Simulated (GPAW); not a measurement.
**HfS2 (P-3m1): G0W0 with GPAW, start to end**

How does a plane-wave GW calculation on HfS2 (P-3m1) run from the first input to the gap?

Main program and level: GPAW 26.7.0; PBE and many-body steps on it, plane waves.

**Experimental background.**

- Gap 1.96 eV: fundamental indirect gap, first of three quoted experimental values; bulk crystal (quoted in “Stress-Tuned Optical Transitions in Layered 1T-MX2 (M=Hf, Zr, Sn; X=S, Se) Crystals”, 2022, pmc:9565717).

## 1. The starting structure

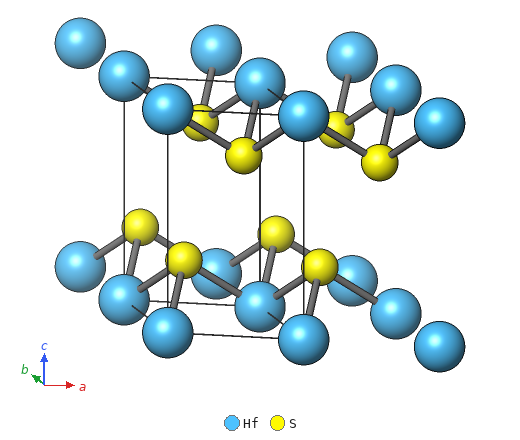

Start, viewed slightly off an axis; hafnium blue, sulfur yellow. 2×2×1 cells are drawn. Bonds to atoms that aren't drawn are left out. Some periodic images of atoms are drawn too.

The cell and positions are those that the Materials Project relaxed with its own functionals (PBE, PBE+U or r2SCAN), kept fixed. Spin-orbit coupling is left out unless a step names it.

## 2. Ground state

This step: GPAW 26.7.0; DFT, PBE, plane waves, PAW.

The ground-state density comes first.

run.py reads:

```python
import json
import numpy as np
from gpaw.mpi import world
from ase import Atoms
from gpaw import GPAW, PW, FermiDirac

atoms = Atoms(['Hf', 'S', 'S'],
    cell=[[3.6396641800, 0.0000000000, 0.0000000000],
      [-1.8198320900, 3.1520416411, 0.0000000000],
      [0.0000000000, 0.0000000000, 6.0555624700]],
    scaled_positions=[[0.0000000000, 0.0000000000, 0.0000000000],
      [0.6666666667, 0.3333333333, 0.7639520500],
      [0.3333333333, 0.6666666667, 0.2360479500]],
    pbc=(True, True, True))
calc = GPAW(mode=PW(450),
    xc='PBE',
    kpts={'size': (6, 6, 4), 'gamma': True},
    occupations=FermiDirac(0.001),
    nbands=-7,
    convergence={'density': 1e-6, 'bands': -3},
    maxiter=100,
    txt='gs.txt')
atoms.calc = calc
res = {'energy': atoms.get_potential_energy()}
kpts = calc.get_ibz_k_points()
res['kpts'] = kpts
res['eigenvalues'] = [calc.get_eigenvalues(kpt=k) for k in range(len(kpts))]
res['n_electrons'] = calc.get_number_of_electrons()
calc.write('gs.gpw')

if world.rank == 0:
    with open('result.json', 'w') as f:
        json.dump(res, f, default=lambda x: x.tolist())
```

On the command line:

```bash
> mpirun -n 4 gpaw python run.py
```

Numbers of over 12 decimals in the logs are rounded to 6 here.

The program printed:

```text
__  _  _
 | _ |_)|_||  |
 |__||  | ||/\| - 26.7.0

Input parameters:
  mode=PW(ecut=450.000000),
  convergence={'density': 1e-06, 'bands': -3},
  kpts=MonkhorstPack(size=(6, 6, 4), gamma=True),
  maxiter=100,
  nbands=-7,
  occupations=Occupations(name='fermi-dirac', width=0.001, fixmagmom=False),
  xc=XC(name='PBE')
  [... matrices ...]
Diagonalizing LCAO Hamiltonian
Converting LCAO to pw mode

            S

        S

       Hf

Atoms  # Å, Bohr magnetons
|   | symbol |         x |        y |        z |    initial magnetic moments |
| 0 |     Hf |  0.000000 | 0.000000 | 0.000000 | ( 0.0000,  0.0000,  0.0000) |
| 1 |      S |  1.819832 | 1.050681 | 4.626159 | ( 0.0000,  0.0000,  0.0000) |
| 2 |      S | -0.000000 | 2.101361 | 1.429403 | ( 0.0000,  0.0000,  0.0000) |

Unit cell  # Å
| periodic |         x |        y |        z |  lengths |     angles |
|      yes |  3.639664 | 0.000000 | 0.000000 | 3.639664 |  90.000000 |
|      yes | -1.819832 | 3.152042 | 0.000000 | 3.639664 |  90.000000 |
|      yes |  0.000000 | 0.000000 | 6.055562 | 6.055562 | 120.000000 |

Number of symmetries: 12
Symmetry operations  # r_c * U_cc + t_c -> r_c
|    | kind |            matrix            |
|  0 |  σ   |  1, 1, 0,  0,-1, 0,  0, 0, 1 |
|  1 |  S6  |  1, 1, 0, -1, 0, 0,  0, 0,-1 |
|  2 |  E   |  1, 0, 0,  0, 1, 0,  0, 0, 1 |
|  3 |  C2  |  1, 0, 0, -1,-1, 0,  0, 0,-1 |
|  4 |  C2  |  0, 1, 0,  1, 0, 0,  0, 0,-1 |
|  5 |  C3  |  0, 1, 0, -1,-1, 0,  0, 0, 1 |
|  6 |  S6  |  0,-1, 0,  1, 1, 0,  0, 0,-1 |
|  7 |  σ   |  0,-1, 0, -1, 0, 0,  0, 0, 1 |
|  8 |  σ   | -1, 0, 0,  1, 1, 0,  0, 0, 1 |
|  9 |  i   | -1, 0, 0,  0,-1, 0,  0, 0,-1 |
| 10 |  C3  | -1,-1, 0,  1, 0, 0,  0, 0, 1 |
| 11 |  C2  | -1,-1, 0,  0, 1, 0,  0, 0,-1 |

BZ-sampling:
  Number of BZ points: 144
  Number of IBZ points: 24

  Monkhorst-Pack size: [6, 6, 4]
  Monkhorst-Pack shift: [0.083333, 0.083333, 0.125]

K-points  # in reciprocal-cell coordinates
|     |                                coordinates |     weight |
|   0 | (  0.00000000,   0.00000000,   0.00000000) | 0.00694444 |
|   1 | (  0.00000000,   0.00000000,   0.25000000) | 0.01388889 |
|   2 | (  0.00000000,   0.00000000,   0.50000000) | 0.00694444 |
|   3 | (  0.16666667,   0.00000000,  -0.25000000) | 0.04166667 |
|   4 | (  0.16666667,   0.00000000,   0.00000000) | 0.04166667 |
|   5 | (  0.16666667,   0.00000000,   0.25000000) | 0.04166667 |
|   6 | (  0.16666667,   0.00000000,   0.50000000) | 0.04166667 |
|   7 | (  0.33333333,  -0.16666667,   0.00000000) | 0.04166667 |
|   8 | (  0.33333333,  -0.16666667,   0.25000000) | 0.08333333 |
|   9 | (  0.33333333,  -0.16666667,   0.50000000) | 0.04166667 |
| ... |                                            |            |
|  23 | (  0.50000000,   0.50000000,   0.50000000) | 0.02083333 |

Plane wave coefficients: 1528
Cutoff: 450.000000 eV

Spin-components: 1 (collinear spins)
Bands:           19
Projectors:      16
Spin-degeneracy: 2
Datatype:        complex128

  Storage: CPU
  Wave functions: 11_097_216 bytes (2_774_304 per core)
  Projectors: 13_433_472 bytes (3_358_368 per core)
  [... matrices ...]
Parallelization:
  kpt:    4
  domain: 1
  band:   1

Density:
  Valence electrons: 24.0
  Components: 1
  Grid points: [18 18 30]
  Charge: 0.0  # |e|

Potential:
  Grid points: [18 18 30]

species:
  Hf:
    name:    Hafnium
    Z:       72.0
    valence: 12
    core:    60
    charge:  0.0  # [|e|]
    compensation charges:
      type: gauss
      rc: 0.41  # [Å]
      lmax: 2
    cutoffs:
      filter: 2.36  # [Å]
      core: 4.02  # [Å]
    projectors
    | kind |    occ | energy [eV] | rcut [Å] |
    |   5s |  2.000 |     -66.831 |    1.397 |
    |   6s |  2.000 |      -5.097 |    1.397 |
    |   5p |  6.000 |     -35.599 |    1.307 |
    |   6p |  0.000 |      -1.401 |    1.307 |
    |   5d |  2.000 |      -2.699 |    1.334 |
    |    d |        |      24.513 |    1.334 |

    Using partial waves for Hf as LCAO basis

  S:
    name:    Sulfur
    Z:       16.0
    valence: 6
    core:    10
    charge:  0.0  # [|e|]
    compensation charges:
      type: gauss
      rc: 0.24  # [Å]
      lmax: 2
    cutoffs:
      filter: 1.77  # [Å]
      core: 1.66  # [Å]
    projectors
    | kind |    occ | energy [eV] | rcut [Å] |
    |   3s |  2.000 |     -17.254 |    0.974 |
    |   3p |  4.000 |      -7.008 |    0.979 |
    |    s |        |       9.957 |    0.974 |
    |    p |        |      20.203 |    0.979 |
    |    d |        |       0.000 |    0.900 |

    Using partial waves for S as LCAO basis

Reference energy: -431601.355070  # eV

eigensolver:
  PPCG
  Converge bands: -3
  niter=2

density mixing:
  MSR1-Mixer
  Pratt-step length: 0.05
  Maximum mixing coefficient: 0.75
  Old densities: 10
  SVD Regularization: 0.005
  Good broyden scale: 1.0
  Trust region scale: 1.0
  Backstep threshold: 4.0
  History deletion threshold: 6.0
  Fourier metric: weight=20.0, sigma=0.015

occupation numbers:
  Fermi-Dirac:
    width: 0.0010  # eV

poisson solver:
  ecut: 3600.000000  # eV

xc functional:
  name: PBE with 2 nearest neighbor stencil

Initialization done in: 1.042 s

convergence criteria:
- Maximum integral of absolute [dens]ity change: 1e-06 electrons / valence electron
- Maximum [total energy] change in last 3 cyles: 0.0005 eV / valence electron
- Maximum integral of absolute [eigenst]ate change: 4e-08 eV^2 / valence electron
maximum number of iterations: 100

SCF iterations
|iter     |     time |      energy | eigst |  dens |
|iter:   1|  |  -21.220885 | +0.83 |       |
|iter:   2|  |  -21.035425 | -0.73 | -1.01 |
|iter:   3|  |  -20.403769 | -0.59 | -1.06 |
|iter:   4|  |  -20.403919 | -1.29 | -1.57 |
|iter:   5|  |  -20.402927c| -2.16 | -1.85 |
|iter:   6|  |  -20.402143c| -2.91 | -2.09 |
|iter:   7|  |  -20.402160c| -4.57 | -3.31 |
|iter:   8|  |  -20.402162c| -5.56 | -3.70 |
|iter:   9|  |  -20.402162c| -6.82 | -4.62 |
|iter:  10|  |  -20.402162c| -7.50c| -5.38 |
|iter:  11|  |  -20.402162c| -7.97c| -6.00c|

Converged in 11 steps
SCF loop duration: 3.842 s (0.349 s/step)
Energy contributions relative to reference atoms: (reference = -431601.355070)
  [... matrices ...]
Energy contributions:
  Kinetic:          22.265338
  Coulomb:         -24.545221
  Zero:             -0.304863
  External:          0.000000
  Xc:              -17.817416
  Entropy:          -0.000000
  Spinorbit:         0.000000
  ----------------------------
  Free energy:     -20.402162
  Extrapolated:    -20.402162

dipole moment: (-6.613656, -11.455189, -22.007200)  # |e|*Ang

Fermi level: 5.519
Eigenvalues  # (at kpt = [0.000, 0.000, 0.000])
| band index |      eig [eV] | occ [0-2] |
|          0 |       -57.060 |     2.000 |
|        ... |               |           |
|          4 |        -8.166 |     2.000 |
|          5 |        -6.523 |     2.000 |
|          6 |         0.289 |     2.000 |
|          7 |         2.074 |     2.000 |
|          8 |         2.074 |     2.000 |
|          9 |         4.757 |     2.000 |
|         10 |         4.780 |     2.000 |
|         11 |         4.780 |     2.000 |
|         12 |         6.835 |     0.000 |
|         13 |         6.835 |     0.000 |
|         14 |         7.521 |     0.000 |
|         15 |        10.364 |     0.000 |
|         16 |        10.393 |     0.000 |
|         17 |        10.393 |     0.000 |
|         18 |        10.718 |     0.000 |

Gap: 1.225 eV
Transition (v -> c):
  (s=0, k=0, n=11, [0.00, 0.00, 0.00]) -> (s=0, k=23, n=12, [0.50, 0.50, 0.50])
Direct/indirect transitions are different
Direct gap: 1.978 eV
Transition at: (s=0, k=4, n=11, [0.17, 0.00, 0.00])
# Writing to gs.gpw (mode='')
  [... matrices ...]
```

The job ended after 6.7 s (4 MPI ranks of Arm Neoverse V1, shared host; peak memory 0.63 GiB; 26 s of CPU time).

Numbers from this step:

```
total energy               : -20.40 eV
gap                        : 1.225 eV
k of the valence top       : 0, 0, 0
k of the conduction bottom : 0.5, 0.5, 0.5
least direct gap           : 1.978 eV
```

The gap is indirect, with the least direct gap 0.75 eV higher.

## 3. Bands along the symmetry lines

Levels along a band path, at the cheap level, show where the edges lie and whether the meshes to come will hold them.

run.py reads:

```python
import json
import numpy as np
from gpaw.mpi import world
from gpaw import GPAW

path = [[0.000000, 0.000000, 0.000000],
    [0.062500, 0.000000, 0.000000],
    [0.125000, 0.000000, 0.000000],
    [0.187500, 0.000000, 0.000000],
    [0.250000, 0.000000, 0.000000],
    [0.312500, 0.000000, 0.000000],
    [0.375000, 0.000000, 0.000000],
    [0.437500, 0.000000, 0.000000],
    [0.500000, 0.000000, 0.000000],
    [0.479167, 0.041667, 0.000000],
    [0.458333, 0.083333, 0.000000],
    [0.437500, 0.125000, 0.000000],
    [0.416667, 0.166667, 0.000000],
    [0.395833, 0.208333, 0.000000],
    [0.375000, 0.250000, 0.000000],
    [0.354167, 0.291667, 0.000000],
    [0.333333, 0.333333, 0.000000],
    [0.291667, 0.291667, 0.000000],
    [0.250000, 0.250000, 0.000000],
    [0.208333, 0.208333, 0.000000],
    [0.166667, 0.166667, 0.000000],
    [0.125000, 0.125000, 0.000000],
    [0.083333, 0.083333, 0.000000],
    [0.041667, 0.041667, 0.000000],
    [0.000000, 0.000000, 0.000000],
    [0.000000, 0.000000, 0.062500],
    [0.000000, 0.000000, 0.125000],
    [0.000000, 0.000000, 0.187500],
    [0.000000, 0.000000, 0.250000],
    [0.000000, 0.000000, 0.312500],
    [0.000000, 0.000000, 0.375000],
    [0.000000, 0.000000, 0.437500],
    [0.000000, 0.000000, 0.500000],
    [0.062500, 0.000000, 0.500000],
    [0.125000, 0.000000, 0.500000],
    [0.187500, 0.000000, 0.500000],
    [0.250000, 0.000000, 0.500000],
    [0.312500, 0.000000, 0.500000],
    [0.375000, 0.000000, 0.500000],
    [0.437500, 0.000000, 0.500000],
    [0.500000, 0.000000, 0.500000],
    [0.479167, 0.041667, 0.500000],
    [0.458333, 0.083333, 0.500000],
    [0.437500, 0.125000, 0.500000],
    [0.416667, 0.166667, 0.500000],
    [0.395833, 0.208333, 0.500000],
    [0.375000, 0.250000, 0.500000],
    [0.354167, 0.291667, 0.500000],
    [0.333333, 0.333333, 0.500000],
    [0.291667, 0.291667, 0.500000],
    [0.250000, 0.250000, 0.500000],
    [0.208333, 0.208333, 0.500000],
    [0.166667, 0.166667, 0.500000],
    [0.125000, 0.125000, 0.500000],
    [0.083333, 0.083333, 0.500000],
    [0.041667, 0.041667, 0.500000],
    [0.000000, 0.000000, 0.500000],
    [0.500000, 0.000000, 0.500000],
    [0.500000, 0.000000, 0.437500],
    [0.500000, 0.000000, 0.375000],
    [0.500000, 0.000000, 0.312500],
    [0.500000, 0.000000, 0.250000],
    [0.500000, 0.000000, 0.187500],
    [0.500000, 0.000000, 0.125000],
    [0.500000, 0.000000, 0.062500],
    [0.500000, -0.000000, 0.000000],
    [0.333333, 0.333333, 0.500000],
    [0.333333, 0.333333, 0.437500],
    [0.333333, 0.333333, 0.375000],
    [0.333333, 0.333333, 0.312500],
    [0.333333, 0.333333, 0.250000],
    [0.333333, 0.333333, 0.187500],
    [0.333333, 0.333333, 0.125000],
    [0.333333, 0.333333, 0.062500],
    [0.333333, 0.333333, 0.000000]]
calc = GPAW('gs.gpw').fixed_density(kpts=path,
    symmetry='off',
    nbands=22,
    convergence={'bands': 18},
    txt='bands.txt')
res = {}
kpts = calc.get_ibz_k_points()
res['kpts'] = kpts
res['eigenvalues'] = [calc.get_eigenvalues(kpt=k) for k in range(len(kpts))]
res['n_electrons'] = calc.get_number_of_electrons()

if world.rank == 0:
    with open('result.json', 'w') as f:
        json.dump(res, f, default=lambda x: x.tolist())
```

On the command line:

```bash
> mpirun -n 4 gpaw python run.py
```

The program printed:

```text
Diagonalizing LCAO Hamiltonian
Converting LCAO to pw mode
convergence criteria:
- Maximum integral of absolute [eigenst]ate change: 4e-08 eV^2 / valence electron
maximum number of iterations: 100

SCF iterations
|iter     |     time |      energy | eigst |  dens |
|iter:   1|  |             | +0.93 |       |
|iter:   2|  |             | -0.31 |       |
|iter:   3|  |             | -1.58 |       |
[...]
|iter:   7|  |             | -5.56 |       |
|iter:   8|  |             | -6.59 |       |
|iter:   9|  |             | -7.49c|       |
SCF steps: 9
  __  _  _
 | _ |_)|_||  |
 |__||  | ||/\| - 26.7.0

Input parameters:
  mode=PW(ecut=450.000000),
  convergence={'bands': 18},
  gpts=array([18, 18, 30]),
  kpts=KPoints(kpts=array([[ 0.      ,  0.      ,  0.      ],
         [ 0.0625  ,  0.      ,  0.      ],
         [ 0.125   ,  0.      ,  0.      ],
         [ 0.1875  ,  0.      ,  0.      ],
[...]
[ 0.479167,  0.041667,  0.      ],
         [ 0.458333,  0.083333,  0.      ],
[...]
[ 0.416667,  0.166667,  0.      ],
[...]
[ 0.5     ,  0.      ,  0.0625  ],
         [ 0.5     , -0.      ,  0.      ],
[...]
[ 0.333333,  0.333333,  0.125   ],
         [ 0.333333,  0.333333,  0.0625  ],
         [ 0.333333,  0.333333,  0.      ]])),
  maxiter=100,
  nbands=22,
  occupations=Occupations(name='fermi-dirac', width=0.001, fixmagmom=False),
  parallel={},
  symmetry=Symmetry(point_group=False, time_reversal=False),
  xc=XC(name='PBE')
```

The job ended after 12 s (4 MPI ranks; peak memory 0.71 GiB; 47 s of CPU time).

Numbers from this step:

```
gap                        : 1.187 eV
k of the valence top       : 0.125, 0, 0
k of the conduction bottom : 0.5, 0, 0.5
least direct gap           : 1.976 eV
```

The gap is 1.187 eV, −0.038 eV from the run before at this level.

The electronic bands at the labelled points (eV, zero at the top of the highest filled band):

```csv
point,band 9,band 10,band 11,band 12,band 13,band 14,band 15,band 16
Γ,-2.74,-0.06,-0.04,-0.04,2.02,2.02,2.70,5.55
M,-2.43,-2.38,-1.74,-1.24,1.33,4.04,4.06,6.37
K,-3.44,-2.02,-2.02,-1.62,2.62,3.73,3.73,5.72
Γ,-2.74,-0.06,-0.04,-0.04,2.02,2.02,2.70,5.55
A,-2.72,-1.60,-0.13,-0.13,1.99,1.99,2.96,5.89
L,-2.54,-2.26,-1.06,-0.90,1.19,4.03,4.10,5.87
H,-3.59,-2.02,-1.75,-1.75,2.78,3.45,3.45,6.22
A,-2.72,-1.60,-0.13,-0.13,1.99,1.99,2.96,5.89
jump to L,-2.54,-2.26,-1.06,-0.90,1.19,4.03,4.10,5.87
M,-2.43,-2.38,-1.74,-1.24,1.33,4.04,4.06,6.37
jump to H,-3.59,-2.02,-1.75,-1.75,2.78,3.45,3.45,6.22
K,-3.44,-2.02,-2.02,-1.62,2.62,3.73,3.73,5.72
```

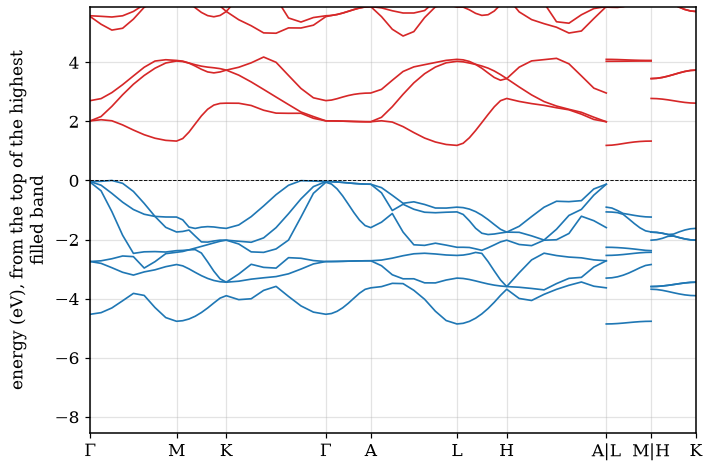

Electronic bands along the path; lines of filled and empty bands in two colours.

## 4. Empty states on the mesh, 6×6×4 mesh, 167 bands

The sums over transitions need many empty states on a uniform mesh; this step solves for them.

run.py reads:

```python
import json
import numpy as np
from gpaw.mpi import world
from gpaw import GPAW

calc = GPAW('gs.gpw').fixed_density(kpts={'size': (6, 6, 4), 'gamma': True},
    parallel={'domain': 1, 'band': 1},
    txt='nscf.txt')
calc.diagonalize_full_hamiltonian(nbands=167)
calc.write('full.gpw', mode='all')
res = {}
kpts = calc.get_ibz_k_points()
res['kpts'] = kpts
res['eigenvalues'] = [calc.get_eigenvalues(kpt=k) for k in range(len(kpts))]
res['n_electrons'] = calc.get_number_of_electrons()

if world.rank == 0:
    with open('result.json', 'w') as f:
        json.dump(res, f, default=lambda x: x.tolist())
```

On the command line:

```bash
> mpirun -n 4 gpaw python run.py
```

The program printed:

```text
Diagonalizing LCAO Hamiltonian
Converting LCAO to pw mode
convergence criteria:
- Maximum integral of absolute [eigenst]ate change: 4e-08 eV^2 / valence electron
maximum number of iterations: 100

SCF iterations
|iter     |     time |      energy | eigst |  dens |
|iter:   1|  |             | +0.59 |       |
|iter:   2|  |             | -0.67 |       |
|iter:   3|  |             | -1.91 |       |
[...]
|iter:   9|  |             | -6.42 |       |
|iter:  10|  |             | -6.99 |       |
|iter:  11|  |             | -7.48c|       |
SCF steps: 11
  __  _  _
 | _ |_)|_||  |
 |__||  | ||/\| - 26.7.0

Input parameters:
  mode=PW(ecut=450.000000),
  convergence={'density': 1e-06, 'bands': -3},
  gpts=array([18, 18, 30]),
  kpts=MonkhorstPack(size=(6, 6, 4), gamma=True),
  maxiter=100,
  nbands=19,
  occupations=Occupations(name='fermi-dirac', width=0.001, fixmagmom=False),
  parallel={'domain': 1, 'band': 1},
  xc=XC(name='PBE')
Matrix size: 1521x1521
# Writing to full.gpw (mode='all')
  [... matrices ...]

timing:  # [seconds]
  Total: 22.123  # ━━━━━━━━━━━━━━━━━━━━━━━━━━━━━━━━━━━━━━━━━━━━━━━━━━━━━━━━━━
```

Elapsed: 28 s, on 4 MPI ranks; peak memory 1.4 GiB.

Numbers from this step:

- gap: 1.225 eV
- k of the valence top: 0, 0, 0
- k of the conduction bottom: 0.5, 0.5, 0.5
- least direct gap: 1.978 eV
- k points computed: 24
- lowest point of the top converged band, above the valence top: 90.6622 eV

On this mesh the gap is 1.225 eV.

[end of part 1 of 2]

[Paths, hosts, dates, memory and timing lines, banners, echoed tables and standing remarks are left out of the program output.]

[Logs are printed without paths, hosts, clocks, repeated set-up lines and the standing remarks that a program may print on its own settings, such as how far it seeks lower states.]

[Runs of the session that timed out or met a known fault of the program may be left out.]

[Hosts, paths, dates, database ids (printed as entryN), source tags and the programs' standing remarks are cut or masked in the printed files.]
